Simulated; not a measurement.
**Band gap of SnS (Pnma) from density functionals to GW**

Wanted: a ladder of band gaps for SnS (Pnma), from density functionals to G0W0.

Main program and level: unnamed code; density functionals, hybrids and G0W0, plane waves, PAW.

**Experimental background.**

- Gap 1.39 eV: fundamental direct gap E0 on the Gamma-X line (zigzag direction), approximate; spectroscopic ellipsometry; 27 K; bulk crystal (single crystal, temperature-gradient growth) (“Anisotropic Behavior of Excitons in Single Crystal alpha-SnS”, 2020, arxiv:2007.03449).

- Gap 1.07 eV: experimental band gap of bulk SnS, quoted; ceramic (bulk SnS from earlier work) (quoted in “Enhanced Thermoelectric Performance of Tin(II) Sulfide Thin Films Prepared by Aerosol Assisted Chemical Vapor Deposition”, 2023, pmc:10131136).

- Gap 1.3 eV: optical gap for polarisation along zigzag (a) direction, approximate; spectroscopic ellipsometry; 300 K; bulk crystal (single crystal, temperature-gradient growth) (“Anisotropic Behavior of Excitons in Single Crystal alpha-SnS”, 2020, arxiv:2007.03449).

- Gap 1.05 eV: indirect optical gap; diffuse reflectance UV-Vis spectroscopy; ceramic (sintered textured pellet) (“Topotactic anion-exchange in thermoelectric nanostructured layered tin chalcogenides with reduced selenium content”, 2018, pmc:5939836).

- Gap 1.09 eV: fundamental indirect gap at room temperature; optical absorption; 300 K; bulk crystal (exfoliated Bridgman single crystal) (“Linear dichroism of the optical properties of SnS and SnSe van der Waals crystals”, 2024, arxiv:2409.17412).

This is a selection; 5 further reports are not listed.

Report form: the programs' logs are mostly left out.

In doubt: masses and optical values from hybrid runs of this build are listed as unsure (step 9), which bears on the screening that GW takes from such a start.

### 1. Set-up

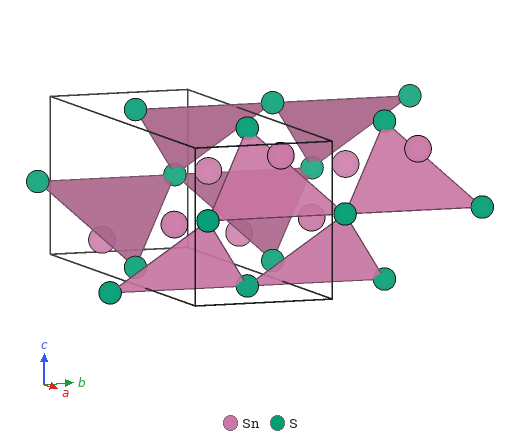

Start, viewed slightly off an axis; tin pink, sulfur teal. 1×2×1 cells are drawn. Some periodic images of atoms are drawn too.

The cell and positions come from the Crystallography Open Database and are kept as given unless a step says otherwise. The default PAW set here is soft_2. Its files were made with PBE.

### 2. LDA on the 2×6×6 mesh

This step: DFT, LDA, plane waves, PAW.

input.yaml

```yaml
crystal:
  lattice:
    - [11.2, 0.0, 0.0]
    - [0.0, 3.987, 0.0]
    - [0.0, 0.0, 4.334]
  atoms:
    - { symbol: Sn, position: [0.1194, 0.25, 0.1198] }
    - { symbol: Sn, position: [0.3806, 0.75, 0.6198] }
    - { symbol: Sn, position: [0.6194, 0.25, 0.3802] }
    - { symbol: Sn, position: [0.8806, 0.75, 0.8802] }
    - { symbol: S, position: [0.8508, 0.25, 0.4793] }
    - { symbol: S, position: [0.6492, 0.75, 0.9793] }
    - { symbol: S, position: [0.3508, 0.25, 0.0207] }
    - { symbol: S, position: [0.1492, 0.75, 0.5207] }
kpoints:
  mp_grid: { grid: [2, 6, 6] }
  band_path:
    path:
      - [0.0, 0.0, 0.0]
      - [0.5, 0.0, 0.0]
      - [0.5, 0.5, 0.0]
      - [0.0, 0.5, 0.0]
      - [0.0, 0.0, 0.5]
      - [0.5, 0.0, 0.5]
      - [0.5, 0.5, 0.5]
      - [0.0, 0.5, 0.5]
      - [0.0, 0.0, 0.45]
      - [0.0, 0.3333333333, 0.0]
      - [0.0, 0.3, 0.0]
    npoints: 1
hamiltonian:
  xc: lda
scf:
  occupations: { method: fixed }
  n_extra_bands: 6
output:
  eigenvalues: true
```

On the command line:

```sh
$ dft run input.yaml --threads 2 --pin off --max-ram 92160MiB --backend cuda --events-out ev --progress --plain --runs-dir out --devices 1 --max-vram 13GiB  # rebuilt from the run's record
```

It took 11 s on 1 × NVIDIA H100 80GB HBM3 (shared by 6 runs) with 2 threads of AMD EPYC 7R13 (Zen 3), shared host; peak memory 0.95 GiB.

Numbers from this step:

```yaml
gap: 0.7375 eV
valence_top_at: k = (0.000, 0.000, 0.450)
conduction_bottom_at: k = (0.000, 0.333, 0.000)
least_direct_gap: 0.8856 eV
```

Over mesh and listed points the gap is 0.737 eV, from k = (0.000, 0.000, 0.450) to k = (0.000, 0.333, 0.000). The least direct gap found is 0.886 eV, at k = (0.000, 0.300, 0.000). On the 2×6×6 mesh alone the same run gives 0.812 eV, so that mesh misses an edge of LDA: 0.812 − 0.737 = +0.075 eV.

### 3. PBEsol on the 2×6×6 mesh

This step: DFT, PBEsol, plane waves, PAW.

Changes to input.yaml since step 2:

```diff
@@ -31,3 +31,3 @@
 hamiltonian:
-  xc: lda
+  xc: pbesol
 scf:
```

It took 12 s on 1 × NVIDIA H100 80GB HBM3 (shared by 6 runs) with 2 threads; peak memory 0.97 GiB.

This step gave:

```yaml
gap: 0.7173 eV
valence_top_at: k = (0.000, 0.000, 0.450)
conduction_bottom_at: k = (0.000, 0.333, 0.000)
least_direct_gap: 0.8569 eV
```

Over mesh and listed points the gap is 0.717 eV, from k = (0.000, 0.000, 0.450) to k = (0.000, 0.333, 0.000). The least direct gap found is 0.857 eV, at k = (0.000, 0.300, 0.000). On the 2×6×6 mesh alone the same run gives 0.789 eV, so that mesh misses an edge of PBEsol: 0.789 − 0.717 = +0.072 eV. PBEsol against LDA: 0.717 − 0.737 = −0.020 eV, with the same mesh, files and cutoff, and both edges at the same k points.

### 4. PBE on the 2×6×6 mesh

Levels along a band path and on the mesh show where this functional puts the band edges.

This step: DFT, PBE, plane waves, PAW.

input.yaml

```yaml
crystal:
  lattice:
    - [11.2, 0.0, 0.0]
    - [0.0, 3.987, 0.0]
    - [0.0, 0.0, 4.334]
  atoms:
    - { symbol: Sn, position: [0.1194, 0.25, 0.1198] }
    - { symbol: Sn, position: [0.3806, 0.75, 0.6198] }
    - { symbol: Sn, position: [0.6194, 0.25, 0.3802] }
    - { symbol: Sn, position: [0.8806, 0.75, 0.8802] }
    - { symbol: S, position: [0.8508, 0.25, 0.4793] }
    - { symbol: S, position: [0.6492, 0.75, 0.9793] }
    - { symbol: S, position: [0.3508, 0.25, 0.0207] }
    - { symbol: S, position: [0.1492, 0.75, 0.5207] }
kpoints:
  mp_grid: { grid: [2, 6, 6] }
  band_path:
    path:
      - [[0.0, 0.0, 0.0], [0.5, 0.0, 0.0], [0.5, 0.5, 0.0], [0.0, 0.5, 0.0], [0.0, 0.0, 0.0], [0.0, 0.0, 0.5], [0.5, 0.0, 0.5], [0.5, 0.5, 0.5], [0.0, 0.5, 0.5], [0.0, 0.0, 0.5]]
      - [[0.5, 0.0, 0.0], [0.5, 0.0, 0.5]]
      - [[0.0, 0.5, 0.0], [0.0, 0.5, 0.5]]
      - [[0.5, 0.5, 0.0], [0.5, 0.5, 0.5]]
    npoints: 10
hamiltonian:
  xc: pbe
scf:
  occupations: { method: fermi_dirac, width: 0.02 }
  n_extra_bands: 6
output:
  eigenvalues: true
  write_density: true
  write_potential: true
  elf: true
  volumetric_format: npy
```

Elapsed: 11 s, on 1 × NVIDIA H100 80GB HBM3 (shared by 6 runs) with 2 threads; peak memory 1 GiB; 4.8 s of CPU time.

This step gave:

```
gap                  : 0.7719 eV
valence top at       : k = (0.000, 0.000, 0.450)
conduction bottom at : k = (0.000, 0.333, 0.000)
least direct gap     : 0.9329 eV
```

Over mesh and path the gap is 0.772 eV, from k = (0.000, 0.000, 0.450) to k = (0.000, 0.333, 0.000). The least direct gap found is 0.933 eV, at k = (0.000, 0.300, 0.000). On the 2×6×6 mesh alone the same run gives 0.841 eV, so that mesh misses an edge of PBE: 0.841 − 0.772 = +0.069 eV. PBE against PBEsol: 0.772 − 0.717 = +0.055 eV, with the same mesh, files and cutoff, and both edges at the same k points.

### 5. PBE+SOC on the 2×6×6 mesh

This run has two-component orbitals with spin-orbit coupling.

This step: DFT, PBE with spin-orbit coupling, plane waves, PAW.

input.yaml, the sections that differ from step 4:

```yaml
kpoints:
  mp_grid: { grid: [2, 6, 6] }
  band_path:
    path:
      - [0.0, 0.0, 0.0]
      - [0.5, 0.0, 0.0]
      - [0.5, 0.5, 0.0]
      - [0.0, 0.5, 0.0]
      - [0.0, 0.0, 0.5]
      - [0.5, 0.0, 0.5]
      - [0.5, 0.5, 0.5]
      - [0.0, 0.5, 0.5]
      - [0.0, 0.0, 0.45]
      - [0.0, 0.3333333333, 0.0]
      - [0.0, 0.3, 0.0]
    npoints: 1
scf:
  occupations: { method: fermi_dirac, width: 0.02 }
  n_extra_bands: 12
magnetization:
  noncollinear: true
  spin_orbit: true
output:
  eigenvalues: true
# crystal, hamiltonian: as in step 4
```

It took 13 s on 1 × NVIDIA H100 80GB HBM3 (shared by 6 runs) with 2 threads; peak memory 1.1 GiB; 18 s of CPU time.

Numbers from this step:

```yaml
gap: 0.7539 eV
valence_top_at: k = (0.000, 0.000, 0.450)
conduction_bottom_at: k = (0.000, 0.333, 0.000)
least_direct_gap: 0.9088 eV
```

Over mesh and listed points the gap is 0.754 eV, from k = (0.000, 0.000, 0.450) to k = (0.000, 0.333, 0.000). The least direct gap found is 0.909 eV, at k = (0.000, 0.300, 0.000). On the 2×6×6 mesh alone the same run gives 0.823 eV, so that mesh misses an edge of PBE+SOC: 0.823 − 0.754 = +0.069 eV. PBE+SOC against PBE: 0.754 − 0.772 = −0.018 eV, with the same mesh, set of files (read in its fully relativistic form for the spin-orbit run) and cutoff, and both edges at the same k points. The spin-orbit run sees mesh and listed points alone, so its gap is an upper bound: the coupling can move an edge off these points, and the change over the zone, its sign included where it is small, is not known.

### 6. HSE06 on the 2×4×4 mesh

HSE06 mixes in a quarter of exact exchange at short range.

This step: DFT, HSE06, plane waves, PAW.

Changes to input.yaml since step 5:

```diff
@@ -15,3 +15,3 @@
 kpoints:
-  mp_grid: { grid: [2, 6, 6] }
+  mp_grid: { grid: [2, 4, 4] }
   band_path:
@@ -31,9 +31,6 @@
 hamiltonian:
-  xc: pbe
+  xc: hse06
 scf:
-  occupations: { method: fermi_dirac, width: 0.02 }
-  n_extra_bands: 12
-magnetization:
-  noncollinear: true
-  spin_orbit: true
+  occupations: { method: fixed }
+  n_extra_bands: 6
 output:
```

Elapsed: 45 s, on 1 × NVIDIA H100 80GB HBM3 (shared by 6 runs) with 2 threads; peak memory 1.5 GiB; 47 s of CPU time.

This step gave:

- gap: 1.125 eV
- valence top at: k = (0.000, 0.000, 0.450)
- conduction bottom at: k = (0.000, 0.333, 0.000)
- least direct gap: 1.388 eV
- exact-exchange fraction: 0.25

Over mesh and listed points the gap is 1.125 eV, from k = (0.000, 0.000, 0.450) to k = (0.000, 0.333, 0.000). The least direct gap found is 1.388 eV, at k = (0.000, 0.300, 0.000). On the 2×4×4 mesh alone the same run gives 1.381 eV, so that mesh misses an edge of HSE06: 1.381 − 1.125 = +0.256 eV. HSE06 against PBE: 1.125 − 0.772 = +0.353 eV. The runs also differ in mesh (2×6×6 and 2×4×4), so how much of this comes from the functional alone is not known.

### 7. PBE0 on the 2×4×4 mesh

PBE0 mixes in a quarter of exact exchange at all distances.

This step: DFT, PBE0, plane waves, PAW.

Changes to input.yaml since step 6:

```diff
@@ -31,3 +31,3 @@
 hamiltonian:
-  xc: hse06
+  xc: pbe0
 scf:
```

It took 59 s on 1 × NVIDIA H100 80GB HBM3 (shared by 6 runs) with 2 threads; peak memory 1.5 GiB; 59 s of CPU time.

This step gave:

- gap: 1.621 eV
- valence top at: k = (0.000, 0.000, 0.450)
- conduction bottom at: k = (0.000, 0.333, 0.000)
- least direct gap: 1.901 eV
- exact-exchange fraction: 0.25

Over mesh and listed points the gap is 1.621 eV, from k = (0.000, 0.000, 0.450) to k = (0.000, 0.333, 0.000). The least direct gap found is 1.901 eV, at k = (0.000, 0.333, 0.000). On the 2×4×4 mesh alone the same run gives 1.989 eV, so that mesh misses an edge of PBE0: 1.989 − 1.621 = +0.368 eV. PBE0 against HSE06: 1.621 − 1.125 = +0.496 eV, with the same mesh, files and cutoff, and both edges at the same k points.

### 8. G0W0@PBE, 2×4×4 mesh, 1061 empty bands, screening to 180 eV

G0W0 replaces the xc potential by a self-energy built once from the orbitals of the start. Levels are corrected in the window of bands that the input names, at points of the mesh.

This step: G0W0 on PBE, plane waves, PAW.

input.yaml

```yaml
crystal:
  lattice:
    - [11.2, 0.0, 0.0]
    - [0.0, 3.987, 0.0]
    - [0.0, 0.0, 4.334]
  atoms:
    - { symbol: Sn, position: [0.1194, 0.25, 0.1198] }
    - { symbol: Sn, position: [0.3806, 0.75, 0.6198] }
    - { symbol: Sn, position: [0.6194, 0.25, 0.3802] }
    - { symbol: Sn, position: [0.8806, 0.75, 0.8802] }
    - { symbol: S, position: [0.8508, 0.25, 0.4793] }
    - { symbol: S, position: [0.6492, 0.75, 0.9793] }
    - { symbol: S, position: [0.3508, 0.25, 0.0207] }
    - { symbol: S, position: [0.1492, 0.75, 0.5207] }
kpoints:
  mp_grid: { grid: [2, 4, 4] }
hamiltonian:
  xc: pbe
scf:
  occupations: { method: fixed }
gw:
  n_empty_bands: 1061
  ecut_chi: 180.0
  qp_bands: [v2, c2]
  qp_kpoints: band_edges
  screening: { model: contour_deformation }
```

Wall time 55 s (1 × NVIDIA H100 80GB HBM3 (shared by 6 runs) with 2 threads); peak memory 5.4 GiB.

This step gave:

- bands summed: 1101
- RPA ε∞ on this mesh (eigenvalues): 12.51, 13.14, 17.36
- plane waves in the screening matrix: 1065
- G0W0 gap over the corrected points: 1.369 eV
- k of the valence top: -0.5, 0, -0.5
- k of the conduction bottom: 0, 0, 0
- starting gap on the mesh: 0.9894 eV
- Z at the valence top: 0.7560
- Z at the conduction bottom: 0.7771
- least direct G0W0 gap over the corrected points: 1.820 eV

Over 10 of 18 irreducible mesh points the G0W0 gap is 1.369 eV, from k = (-0.500, 0.000, -0.500) to k = Γ. The PBE gap of this run on the mesh is 0.989 eV. The two states that bound the G0W0 gap lie that far apart at the start, so the correction of the gap is 1.369 − 0.989 = +0.380 eV.

### 9. G0W0@HSE06, 2×4×4 mesh, 1061 empty bands, screening to 180 eV

This step: G0W0 on HSE06, plane waves, PAW.

Changes to input.yaml since step 8:

```diff
@@ -17,3 +17,3 @@
 hamiltonian:
-  xc: pbe
+  xc: hse06
 scf:
```

Elapsed: 6.7 min, on 1 × NVIDIA H100 80GB HBM3 (shared by 6 runs) with 2 threads; peak memory 5.7 GiB; 8.8 min of CPU time.

Numbers from this step:

```
bands summed                                    : 1101
RPA ε∞ on this mesh (eigenvalues)               : 9.791, 10.47, 12.24
plane waves in the screening matrix             : 1065
G0W0 gap over the corrected points              : 1.574 eV
k of the valence top                            : -0.5, 0, -0.5
k of the conduction bottom                      : 0, 0, 0
starting gap on the mesh                        : 1.381 eV
Z at the valence top                            : 0.7817
Z at the conduction bottom                      : 0.7989
least direct G0W0 gap over the corrected points : 2.046 eV
```

Over 9 of 18 irreducible mesh points the G0W0 gap is 1.574 eV, from k = (-0.500, 0.000, -0.500) to k = Γ. The HSE06 gap of this run on the mesh is 1.381 eV. The two states that bound the G0W0 gap lie that far apart at the start, so the correction of the gap is 1.574 − 1.381 = +0.193 eV. G0W0@HSE06 against G0W0@PBE with 1101 bands: 1.574 − 1.369 = +0.205 eV, with the same mesh, files and cutoffs, and both edges at the same k points.

### 10. G0W0@PBEsol, 2×4×4 mesh, 1061 empty bands, screening to 180 eV

This step: G0W0 on PBEsol, plane waves, PAW.

Changes to input.yaml since step 9:

```diff
@@ -17,3 +17,3 @@
 hamiltonian:
-  xc: hse06
+  xc: pbesol
 scf:
```

Run time: 2.4 min. Hardware: 1 × NVIDIA H100 80GB HBM3 (shared by 6 runs) with 2 threads; peak memory 5.4 GiB; 3.7 min of CPU time.

Numbers from this step:

- bands summed: 1101
- RPA ε∞ on this mesh (eigenvalues): 13.06, 13.63, 18.69
- plane waves in the screening matrix: 1065
- G0W0 gap over the corrected points: 1.371 eV
- k of the valence top: -0.5, 0, -0.5
- k of the conduction bottom: 0, 0, 0
- starting gap on the mesh: 0.9335 eV
- Z at the valence top: 0.7551
- Z at the conduction bottom: 0.7762
- least direct G0W0 gap over the corrected points: 1.812 eV

Over 9 of 18 irreducible mesh points the G0W0 gap is 1.371 eV, from k = (-0.500, 0.000, -0.500) to k = Γ. The PBEsol gap of this run on the mesh is 0.934 eV. The two states that bound the G0W0 gap lie that far apart at the start, so the correction of the gap is 1.371 − 0.934 = +0.437 eV. G0W0@PBEsol against G0W0@HSE06 with 1101 bands: 1.371 − 1.574 = −0.203 eV, with the same mesh, files and cutoffs, and both edges at the same k points.

(Part 1 of 2 ends here.)

[Paths, hosts, dates, memory and timing lines, banners, echoed tables and standing remarks are left out of the program output.]

[Logs are printed without paths, hosts, clocks, repeated set-up lines and the standing remarks that a program may print on its own settings, such as how far it seeks lower states.]

[Runs of the session that timed out or met a known fault of the program may be left out.]

[Cells called generated may have been cut or substituted from an entry of the Crystallography Open Database or the Materials Project.]

[Hosts, paths, dates, database ids (printed as entryN), source tags and the programs' standing remarks are cut or masked in the printed files.]

[Where an RPA ε∞ is given, it is that of the G0W0 mesh and is not shown converged in it. Names of k-points follow the symmetry that the program found, which can be lower than the space group named. Band edges on a path are those of the sampled points; other points can move an edge, and change direct to indirect where valleys lie close.]

[Hybrid gaps are those of their k-mesh and are not shown converged in it.]
